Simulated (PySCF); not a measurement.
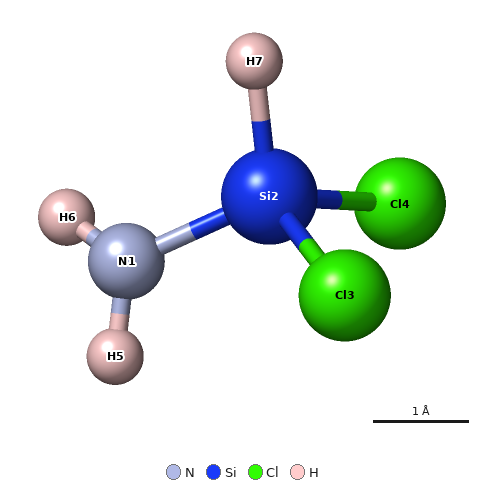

*The structure (ball-and-stick view, seen at a tilt; atoms are numbered from 1 in the order of the input).*

## Run report: SiNH3Cl2, single-point calculation

The run: single-point calculation of SiNH3Cl2. Method and program: BHLYP/BFD-VTZ, RKS, dispersion D3(BJ), core potentials bfd, SS(V)PE solvent dimethylsulfoxide (PySCF 2.14.0).

The geometry comes from this level: PBE0-D4/def2-TZVP.

Input file (run.py):
```python
from pyscf import gto, dft, solvent

mol = gto.M(
    atom='''
N   -0.051800   1.099600  -0.066300
Si   0.221700  -0.569500  -0.034800
Cl   0.681000  -1.079600   1.887200
Cl  -1.383000  -1.725700  -0.595200
H   -0.591000   1.544900   0.658900
H   -0.138200   1.580900  -0.947500
H    1.322600  -0.918600  -0.947800
''',
    verbose=4,
    ecp='bfd',
    basis='bfd-vtz',
    charge=0,
    max_memory=1860,
)

mf = dft.RKS(mol)
mf.xc = 'bhandhlyp'
mf = mf.density_fit(auxbasis='aug-cc-pvtz-jkfit')
mf = mf.PCM()
mf.with_solvent.method = 'SS(V)PE'
mf.with_solvent.eps = 46.826  # dimethylsulfoxide
mf.disp = 'd3bj'
mf.kernel()

e_final = mf.e_tot
print('E(%s) = %.9f' % ('BHLYP', e_final))
mf.analyze()
```

Machine: 1 thread of Intel Xeon @ 2.50GHz (Skylake/Cascade Lake), 189 GiB of memory available, shared host.

Command:
```bash
OMP_NUM_THREADS=1 python run.py
```

What the program printed:
```
PySCF version 2.14.0

[INPUT] num. atoms = 7
[INPUT] num. electrons = 26
[INPUT] charge = 0
[INPUT] spin (= nelec alpha-beta = 2S) = 0
[INPUT] symmetry False subgroup None
[INPUT] Mole.unit = angstrom
[INPUT] Symbol           X                Y                Z      unit          X                Y                Z       unit  Magmom
[INPUT]  1 N     -0.051800000000   1.099600000000  -0.066300000000 AA   -0.097887813252   2.077942846572  -0.125288842059 Bohr   0.0
[INPUT]  2 Si     0.221700000000  -0.569500000000  -0.034800000000 AA    0.418952281816  -1.076199027940  -0.065762469135 Bohr   0.0
[INPUT]  3 Cl     0.681000000000  -1.079600000000   1.887200000000 AA    1.286903490829  -2.040148324080   3.566291142279 Bohr   0.0
[INPUT]  4 Cl    -1.383000000000  -1.725700000000  -0.595200000000 AA   -2.613491230273  -3.261100373162  -1.124764989341 Bohr   0.0
[INPUT]  5 H     -0.591000000000   1.544900000000   0.658900000000 AA   -1.116828139618   2.919437889841   1.245140543476 Bohr   0.0
[INPUT]  6 H     -0.138200000000   1.580900000000  -0.947500000000 AA   -0.261160150415   2.987468030325  -1.790515503025 Bohr   0.0
[INPUT]  7 H      1.322600000000  -0.918600000000  -0.947800000000 AA    2.499351772350  -1.735902418025  -1.791082420863 Bohr   0.0

nuclear repulsion = 57.4859777364364
number of shells = 51
number of NR pGTOs = 379
number of NR cGTOs = 155
basis = bfd-vtz
ecp = bfd

******** <class 'pyscf.solvent._attach_solvent.PCMDFRKS'> ********
method = PCMDFRKS
initial guess = minao
damping factor = 0
level_shift factor = 0
DIIS = <class 'pyscf.scf.diis.CDIIS'>
diis_start_cycle = 1
diis_space = 8
diis_damp = 0
SCF conv_tol = 1e-09
SCF conv_tol_grad = None
SCF max_cycles = 50
direct_scf = False
XC library pyscf.dft.libxc version 7.0.0
    S. Lehtola, C. Steigemann, M. J.T. Oliveira, and M. A.L. Marques.,  SoftwareX 7, 1–5 (2018)
XC functionals = bhandhlyp
    Defined through Gaussian implementation.
radial grids:
    Treutler-Ahlrichs [JCP 102, 346 (1995); DOI:10.1063/1.469408] (M4) radial grids

becke partition: Becke, JCP 88, 2547 (1988); DOI:10.1063/1.454033
pruning grids: <function nwchem_prune>
grids dens level: 3
symmetrized grids: False
atomic radii adjust function: <function treutler_atomic_radii_adjust>
small_rho_cutoff = 0
******** <class 'pyscf.solvent.pcm.PCM'> (In testing) ********

WARN: PCM is an experimental feature. It is still in testing.
Features and APIs may be changed in the future.

lebedev_order = 29 (302 grids per sphere)
eps = 46.826
frozen = False
Set gradient conv threshold to 3.16228e-05
Initial guess from minao.
tot grids = 100272
******** <class 'pyscf.df.df.DF'> ********
auxbasis = aug-cc-pvtz-jkfit
PCM E_diel = -0.000226586432434863
Solvent Energy = -0.000226586432434863
Calc dispersion correction with DFTD3.
Parameters: xc=bhandhlyp, version=d3bj, atm=False
init E= -45.5026163277196
  HOMO = -0.356257423035021  LUMO = -0.00283531260261727  gap/eV = 9.61711
PCM E_diel = -0.0100153831224636
Solvent Energy = -0.0100153831224636
cycle= 1 E= -45.65548771528  delta_E= -0.153  |g|= 0.479  |ddm|= 3.99
  HOMO = -0.270891160046846  LUMO = 0.0543518316513955  gap/eV = 8.85031
PCM E_diel = -0.0073969720201542
Solvent Energy = -0.0073969720201542
cycle= 2 E= -45.6664633999644  delta_E= -0.011  |g|= 0.43  |ddm|= 1.39
  HOMO = -0.348584576195635  LUMO = 0.056776362256031  gap/eV = 11.03043
PCM E_diel = -0.00759722668061811
Solvent Energy = -0.00759722668061811
cycle= 3 E= -45.7068863615868  delta_E= -0.0404  |g|= 0.0454  |ddm|= 0.611
  HOMO = -0.342448205766559  LUMO = 0.0563006212417675  gap/eV = 10.85051
PCM E_diel = -0.00785210667050329
Solvent Energy = -0.00785210667050329
cycle= 4 E= -45.7073613079896  delta_E= -0.000475  |g|= 0.0131  |ddm|= 0.0977
  HOMO = -0.343001487283242  LUMO = 0.0566306384413258  gap/eV = 10.87454
PCM E_diel = -0.00777018531125121
Solvent Energy = -0.00777018531125121
cycle= 5 E= -45.7074121600393  delta_E= -5.09e-05  |g|= 0.00267  |ddm|= 0.0379
  HOMO = -0.34271851209511  LUMO = 0.0569535998212589  gap/eV = 10.87563
PCM E_diel = -0.00778181976784984
Solvent Energy = -0.00778181976784984
cycle= 6 E= -45.7074145311666  delta_E= -2.37e-06  |g|= 0.000795  |ddm|= 0.00627
  HOMO = -0.342859287369878  LUMO = 0.0568449792829613  gap/eV = 10.87651
PCM E_diel = -0.00777895548302919
Solvent Energy = -0.00777895548302919
cycle= 7 E= -45.7074147607978  delta_E= -2.3e-07  |g|= 0.000127  |ddm|= 0.00198
  HOMO = -0.34285283346332  LUMO = 0.0568592893863884  gap/eV = 10.87672
PCM E_diel = -0.00777962707946051
Solvent Energy = -0.00777962707946051
cycle= 8 E= -45.7074147690639  delta_E= -8.27e-09  |g|= 2.65e-05  |ddm|= 0.000344
  HOMO = -0.34285040757188  LUMO = 0.0568599996325816  gap/eV = 10.87667
PCM E_diel = -0.00777953625653112
Solvent Energy = -0.00777953625653112
cycle= 9 E= -45.7074147694673  delta_E= -4.03e-10  |g|= 5.67e-06  |ddm|= 9.61e-05
  HOMO = -0.342850632725679  LUMO = 0.0568592983183309  gap/eV = 10.87666
```

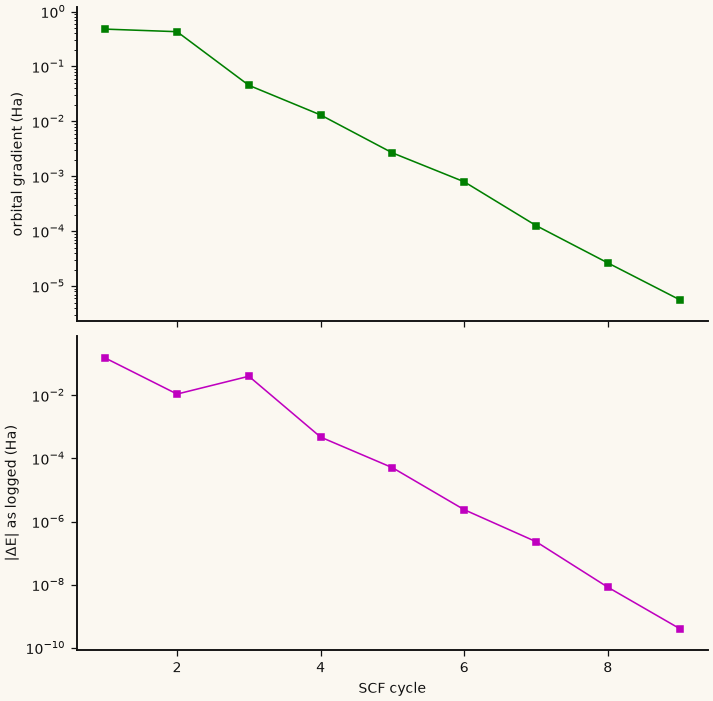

*Convergence of the self-consistent field: orbital gradient and size of the energy change against the SCF cycle.*

The residual falls at every step.

```
PCM E_diel = -0.0077795224170159
Solvent Energy = -0.0077795224170159
Extra cycle  E= -45.7074147694774  delta_E= -1e-11  |g|= 3.09e-06  |ddm|= 2.2e-05
converged SCF energy = -45.7074147694774
E(BHLYP) = -45.707414769
**** SCF Summaries ****
Total Energy =                         -45.707414769477353
Nuclear Repulsion Energy =              57.485977736436375
One-electron Energy =                 -187.340037547052191
Two-electron Energy =                   84.165180202550872
Two-electron Coulomb Energy =           94.793465841835882
DFT Exchange-Correlation Energy =      -10.628285639285009
HOMO-LUMO gap [eV] =                    10.876661229666134
Empirical Dispersion Energy =           -0.010755638995401
**** MO energy ****
MO #1   energy= -0.991983995136964 occ= 2
MO #2   energy= -0.959328344004314 occ= 2
MO #3   energy= -0.951664328950274 occ= 2
MO #4   energy= -0.621993658094278 occ= 2
MO #5   energy= -0.575429936674105 occ= 2
MO #6   energy= -0.503230831743081 occ= 2
MO #7   energy= -0.474132045727757 occ= 2
MO #8   energy= -0.463990144929661 occ= 2
MO #9   energy= -0.411271084815083 occ= 2
MO #10  energy= -0.399109651052123 occ= 2
MO #11  energy= -0.385903941741733 occ= 2
MO #12  energy= -0.383457921650584 occ= 2
MO #13  energy= -0.342850632725679 occ= 2
MO #14  energy= 0.0568592983183309 occ= 0
MO #15  energy= 0.0691671681900485 occ= 0
MO #16  energy= 0.0783666549108144 occ= 0
MO #17  energy= 0.121167521135326  occ= 0
MO #18  energy= 0.147197526155725  occ= 0
MO #19  energy= 0.155312709629684  occ= 0
MO #20  energy= 0.169027280877156  occ= 0
MO #21  energy= 0.187306500063178  occ= 0
MO #22  energy= 0.220011933066956  occ= 0
MO #23  energy= 0.223066247434015  occ= 0
MO #24  energy= 0.254342246361447  occ= 0
MO #25  energy= 0.277681424104639  occ= 0
MO #26  energy= 0.290863842969162  occ= 0
MO #27  energy= 0.303146517692334  occ= 0
MO #28  energy= 0.312196895269161  occ= 0
MO #29  energy= 0.340700128574887  occ= 0
MO #30  energy= 0.349999825787918  occ= 0
MO #31  energy= 0.36397517374741   occ= 0
MO #32  energy= 0.39328453388428   occ= 0
MO #33  energy= 0.439276228242233  occ= 0
MO #34  energy= 0.457415579071547  occ= 0
MO #35  energy= 0.464415664689693  occ= 0
MO #36  energy= 0.508541214394315  occ= 0
MO #37  energy= 0.520105483142845  occ= 0
MO #38  energy= 0.566114461018407  occ= 0
MO #39  energy= 0.580602064000285  occ= 0
MO #40  energy= 0.616181984054819  occ= 0
MO #41  energy= 0.630279067372902  occ= 0
MO #42  energy= 0.659893265941185  occ= 0
MO #43  energy= 0.6735639215327    occ= 0
MO #44  energy= 0.696722684093274  occ= 0
MO #45  energy= 0.702450356378071  occ= 0
MO #46  energy= 0.740590023989306  occ= 0
MO #47  energy= 0.748017974831938  occ= 0
MO #48  energy= 0.784358736029791  occ= 0
MO #49  energy= 0.791315966100511  occ= 0
MO #50  energy= 0.828096068070758  occ= 0
MO #51  energy= 0.890478252204633  occ= 0
MO #52  energy= 0.954882630357476  occ= 0
MO #53  energy= 0.969130588721072  occ= 0
MO #54  energy= 0.989857240849695  occ= 0
MO #55  energy= 1.02026023579041   occ= 0
MO #56  energy= 1.0544592832495    occ= 0
MO #57  energy= 1.13240647132377   occ= 0
MO #58  energy= 1.13637068214801   occ= 0
MO #59  energy= 1.14062178519969   occ= 0
MO #60  energy= 1.17410866486717   occ= 0
MO #61  energy= 1.21172081145574   occ= 0
MO #62  energy= 1.2499774509485    occ= 0
MO #63  energy= 1.27810441242455   occ= 0
MO #64  energy= 1.28093871314091   occ= 0
MO #65  energy= 1.31331476358212   occ= 0
MO #66  energy= 1.34341930244073   occ= 0
MO #67  energy= 1.36740652839222   occ= 0
MO #68  energy= 1.42485126683739   occ= 0
MO #69  energy= 1.48007799370009   occ= 0
MO #70  energy= 1.5131607530219    occ= 0
MO #71  energy= 1.5307315614939    occ= 0
MO #72  energy= 1.55607881432789   occ= 0
MO #73  energy= 1.62780000214289   occ= 0
MO #74  energy= 1.66328001583711   occ= 0
MO #75  energy= 1.73141813964475   occ= 0
MO #76  energy= 1.76935776509095   occ= 0
MO #77  energy= 1.79324383807132   occ= 0
MO #78  energy= 1.85496421767268   occ= 0
MO #79  energy= 1.86253738168242   occ= 0
MO #80  energy= 1.8724136289107    occ= 0
MO #81  energy= 1.88317471279262   occ= 0
MO #82  energy= 1.90360492778093   occ= 0
MO #83  energy= 1.97275296531545   occ= 0
MO #84  energy= 2.00756809084843   occ= 0
MO #85  energy= 2.06858015632551   occ= 0
MO #86  energy= 2.08466720872986   occ= 0
MO #87  energy= 2.08578338636894   occ= 0
MO #88  energy= 2.11264244246758   occ= 0
MO #89  energy= 2.12298438188602   occ= 0
MO #90  energy= 2.12742895102601   occ= 0
MO #91  energy= 2.15075723423068   occ= 0
MO #92  energy= 2.16760570843876   occ= 0
MO #93  energy= 2.19877013497895   occ= 0
MO #94  energy= 2.20152993317521   occ= 0
MO #95  energy= 2.21904945733641   occ= 0
MO #96  energy= 2.2277497095638    occ= 0
MO #97  energy= 2.23346131426513   occ= 0
MO #98  energy= 2.23574007845352   occ= 0
MO #99  energy= 2.24821681789344   occ= 0
MO #100 energy= 2.27140006607867   occ= 0
MO #101 energy= 2.27648313122245   occ= 0
MO #102 energy= 2.28825437242083   occ= 0
MO #103 energy= 2.34369975536946   occ= 0
MO #104 energy= 2.36234419190959   occ= 0
MO #105 energy= 2.38457462007745   occ= 0
MO #106 energy= 2.51427104548505   occ= 0
MO #107 energy= 2.64276802119879   occ= 0
MO #108 energy= 2.68162106636201   occ= 0
MO #109 energy= 2.71046519896017   occ= 0
MO #110 energy= 2.7695958048801    occ= 0
MO #111 energy= 2.78042301222902   occ= 0
MO #112 energy= 2.96754016140072   occ= 0
MO #113 energy= 3.01435254491025   occ= 0
MO #114 energy= 3.05450501962475   occ= 0
MO #115 energy= 3.10276199498379   occ= 0
MO #116 energy= 3.12658886985869   occ= 0
MO #117 energy= 3.18278575368488   occ= 0
MO #118 energy= 3.21330488189347   occ= 0
MO #119 energy= 3.24862199390428   occ= 0
MO #120 energy= 3.40786371473808   occ= 0
MO #121 energy= 3.4805986569384    occ= 0
MO #122 energy= 3.52554394107265   occ= 0
MO #123 energy= 3.57079709818456   occ= 0
MO #124 energy= 3.70204082144047   occ= 0
MO #125 energy= 3.76903445306064   occ= 0
MO #126 energy= 3.80561413662239   occ= 0
MO #127 energy= 3.86931886345791   occ= 0
MO #128 energy= 4.03921872307799   occ= 0
MO #129 energy= 4.0812276443897    occ= 0
MO #130 energy= 4.16010990419622   occ= 0
MO #131 energy= 4.37955723362972   occ= 0
MO #132 energy= 4.48251085181748   occ= 0
MO #133 energy= 4.59335435271233   occ= 0
MO #134 energy= 4.66459343218827   occ= 0
MO #135 energy= 4.76272931992442   occ= 0
MO #136 energy= 4.80914460440369   occ= 0
MO #137 energy= 4.97133916346449   occ= 0
MO #138 energy= 4.99013833001515   occ= 0
MO #139 energy= 5.04207562948713   occ= 0
MO #140 energy= 5.09995359338902   occ= 0
MO #141 energy= 5.12763351096773   occ= 0
MO #142 energy= 5.2102966498945    occ= 0
MO #143 energy= 5.26447501690757   occ= 0
MO #144 energy= 5.40038942793863   occ= 0
MO #145 energy= 5.47774762142959   occ= 0
MO #146 energy= 5.5479778683246    occ= 0
MO #147 energy= 5.6123384618452    occ= 0
MO #148 energy= 5.87142228198393   occ= 0
MO #149 energy= 5.90383332401615   occ= 0
MO #150 energy= 5.95292019320817   occ= 0
MO #151 energy= 6.3211588107076    occ= 0
MO #152 energy= 6.88934736416355   occ= 0
MO #153 energy= 8.62061874542496   occ= 0
MO #154 energy= 8.90899563658058   occ= 0
MO #155 energy= 8.99442708291955   occ= 0
 ** Mulliken pop on meta-lowdin orthogonal AOs  **
 ** Mulliken pop  **
pop of  0 N 2s            1.31241
pop of  0 N 3s            0.00040
pop of  0 N 4s            0.00116
pop of  0 N 2px           1.71244
pop of  0 N 2py           1.44524
pop of  0 N 2pz           1.31217
pop of  0 N 3px           0.00796
pop of  0 N 3py           0.00316
pop of  0 N 3pz           0.00245
pop of  0 N 4px           0.00008
pop of  0 N 4py           0.00023
pop of  0 N 4pz           0.00010
pop of  0 N 3dxy          0.00127
pop of  0 N 3dyz          0.00041
pop of  0 N 3dz^2         0.00222
pop of  0 N 3dxz          0.00145
pop of  0 N 3dx2-y2       0.00454
pop of  0 N 4dxy          0.00025
pop of  0 N 4dyz          0.00048
pop of  0 N 4dz^2         0.00048
pop of  0 N 4dxz          0.00048
pop of  0 N 4dx2-y2       0.00034
pop of  0 N 4f-3          0.00068
pop of  0 N 4f-2          0.00033
pop of  0 N 4f-1          0.00092
pop of  0 N 4f+0          0.00017
pop of  0 N 4f+1          0.00036
pop of  0 N 4f+2          0.00034
pop of  0 N 4f+3          0.00044
pop of  1 Si 3s           0.89910
pop of  1 Si 4s           0.00709
pop of  1 Si 5s           0.00037
pop of  1 Si 3px          0.69174
pop of  1 Si 3py          0.57367
pop of  1 Si 3pz          0.60824
pop of  1 Si 4px          0.01388
pop of  1 Si 4py          0.01133
pop of  1 Si 4pz          0.01404
pop of  1 Si 5px          0.00078
pop of  1 Si 5py          0.00101
pop of  1 Si 5pz          0.00087
pop of  1 Si 3dxy         0.01025
pop of  1 Si 3dyz         0.00430
pop of  1 Si 3dz^2        0.00562
pop of  1 Si 3dxz         0.00622
pop of  1 Si 3dx2-y2      0.00638
pop of  1 Si 4dxy         0.01395
pop of  1 Si 4dyz         0.00719
pop of  1 Si 4dz^2        0.01027
pop of  1 Si 4dxz         0.01061
pop of  1 Si 4dx2-y2      0.00967
pop of  1 Si 4f-3         0.00149
pop of  1 Si 4f-2         0.00042
pop of  1 Si 4f-1         0.00091
pop of  1 Si 4f+0         0.00143
pop of  1 Si 4f+1         0.00160
pop of  1 Si 4f+2         0.00072
pop of  1 Si 4f+3         0.00120
pop of  2 Cl 3s           1.83983
pop of  2 Cl 4s           0.00083
pop of  2 Cl 5s           0.00006
pop of  2 Cl 3px          1.90920
pop of  2 Cl 3py          1.91188
pop of  2 Cl 3pz          1.62137
pop of  2 Cl 4px          0.00207
pop of  2 Cl 4py          0.00174
pop of  2 Cl 4pz          0.00153
pop of  2 Cl 5px          0.00005
pop of  2 Cl 5py          0.00004
pop of  2 Cl 5pz          0.00010
pop of  2 Cl 3dxy         0.00058
pop of  2 Cl 3dyz         0.00446
pop of  2 Cl 3dz^2        0.01175
pop of  2 Cl 3dxz         0.00424
pop of  2 Cl 3dx2-y2      0.00043
pop of  2 Cl 4dxy         0.00013
pop of  2 Cl 4dyz         0.00107
pop of  2 Cl 4dz^2        0.00262
pop of  2 Cl 4dxz         0.00106
pop of  2 Cl 4dx2-y2      0.00010
pop of  2 Cl 4f-3         0.00001
pop of  2 Cl 4f-2         0.00015
pop of  2 Cl 4f-1         0.00061
pop of  2 Cl 4f+0         0.00092
pop of  2 Cl 4f+1         0.00056
pop of  2 Cl 4f+2         0.00009
pop of  2 Cl 4f+3         0.00001
pop of  3 Cl 3s           1.84886
pop of  3 Cl 4s           0.00097
pop of  3 Cl 5s           0.00011
pop of  3 Cl 3px          1.73075
pop of  3 Cl 3py          1.82839
pop of  3 Cl 3pz          1.89996
pop of  3 Cl 4px          0.00167
pop of  3 Cl 4py          0.00155
pop of  3 Cl 4pz          0.00188
pop of  3 Cl 5px          0.00010
pop of  3 Cl 5py          0.00008
pop of  3 Cl 5pz          0.00006
pop of  3 Cl 3dxy         0.00914
pop of  3 Cl 3dyz         0.00192
pop of  3 Cl 3dz^2        0.00272
pop of  3 Cl 3dxz         0.00362
pop of  3 Cl 3dx2-y2      0.00319
pop of  3 Cl 4dxy         0.00198
pop of  3 Cl 4dyz         0.00045
pop of  3 Cl 4dz^2        0.00063
pop of  3 Cl 4dxz         0.00084
pop of  3 Cl 4dx2-y2      0.00079
pop of  3 Cl 4f-3         0.00077
pop of  3 Cl 4f-2         0.00045
pop of  3 Cl 4f-1         0.00012
pop of  3 Cl 4f+0         0.00025
pop of  3 Cl 4f+1         0.00024
pop of  3 Cl 4f+2         0.00012
pop of  3 Cl 4f+3         0.00030
pop of  4 H 1s            0.72061
pop of  4 H 2s            0.01042
pop of  4 H 2px           0.00238
pop of  4 H 2py           0.00120
pop of  4 H 2pz           0.00106
pop of  4 H 3px           0.00035
pop of  4 H 3py           0.00017
pop of  4 H 3pz           0.00016
pop of  4 H 3dxy          0.00005
pop of  4 H 3dyz          0.00005
pop of  4 H 3dz^2         0.00005
pop of  4 H 3dxz          0.00007
pop of  4 H 3dx2-y2       0.00005
pop of  5 H 1s            0.71681
pop of  5 H 2s            0.01020
pop of  5 H 2px           0.00215
pop of  5 H 2py           0.00121
pop of  5 H 2pz           0.00123
pop of  5 H 3px           0.00033
pop of  5 H 3py           0.00013
pop of  5 H 3pz           0.00016
pop of  5 H 3dxy          0.00002
pop of  5 H 3dyz          0.00008
pop of  5 H 3dz^2         0.00005
pop of  5 H 3dxz          0.00009
pop of  5 H 3dx2-y2       0.00002
pop of  6 H 1s            1.12585
pop of  6 H 2s            0.00439
pop of  6 H 2px           0.00494
pop of  6 H 2py           0.00106
pop of  6 H 2pz           0.00373
pop of  6 H 3px           0.00139
pop of  6 H 3py           0.00043
pop of  6 H 3pz           0.00110
pop of  6 H 3dxy          0.00014
pop of  6 H 3dyz          0.00007
pop of  6 H 3dz^2         0.00009
pop of  6 H 3dxz          0.00071
pop of  6 H 3dx2-y2       0.00025
 ** Mulliken atomic charges  **
charge of    0N =     -0.81293
charge of    1Si =      1.08565
charge of    2Cl =     -0.31754
charge of    3Cl =     -0.34190
charge of    4H =      0.26339
charge of    5H =      0.26751
charge of    6H =     -0.14417
Dipole moment(X, Y, Z, Debye): -0.13948,  2.64172, -1.21062
```

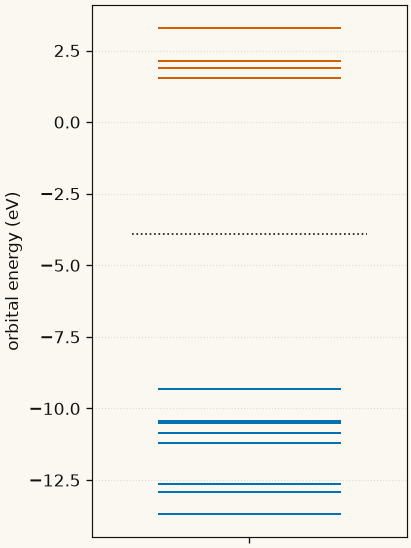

*Orbital energies near the frontier; the dotted line parts filled from empty levels, and levels within 0.02 eV of each other stand side by side.*

Highest filled −9.33 eV, lowest empty 1.55 eV, 10.88 eV apart.

Key numbers:

```csv
quantity,value
outcome,converged
total energy,−45.707415 hartree
dispersion energy,−0.010756 hartree
solvation energy,−0.007780 hartree
basis functions,155
HOMO,−9.33 eV
LUMO,1.55 eV
dipole moment,2.91 D
wall time,2.5 min
peak memory,0.68 GiB
```
